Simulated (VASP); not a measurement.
# Bands of Zn along high-symmetry lines

Zinc (Zn), hexagonal, space group P6₃/mmc (No. 194); a = 2.700 Å and c = 5.012 Å. These bands were taken from an r²SCAN calculation by VASP (17 × 17 × 8 k-points). Zero is the Fermi level.

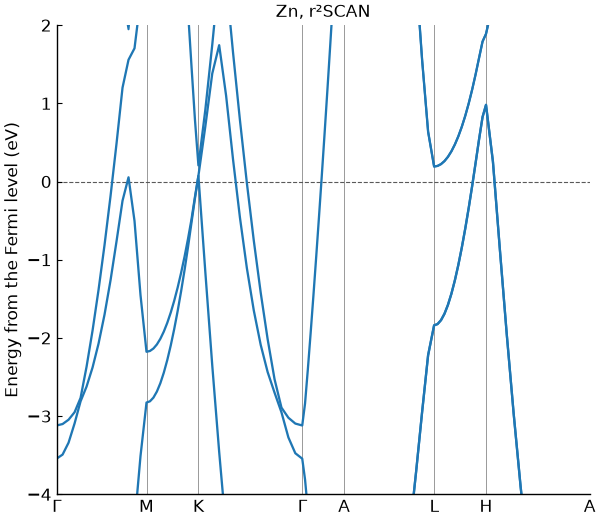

There is no gap: three bands pass through the Fermi level on the path. The lowest of them runs from −7.38 eV at A to 0.98 eV at H. Another, higher up, runs from −7.38 eV at A to 1.74 eV between K and Γ (about 20 % of the way from K).

Measured cost: 2.2 min on 2 MPI ranks of Intel Xeon 6975P-C (Granite Rapids), shared host (VASP, SCF and bands, r2SCAN, Zn, 2 atoms, k-mesh 17×17×8, cutoff 400 eV).
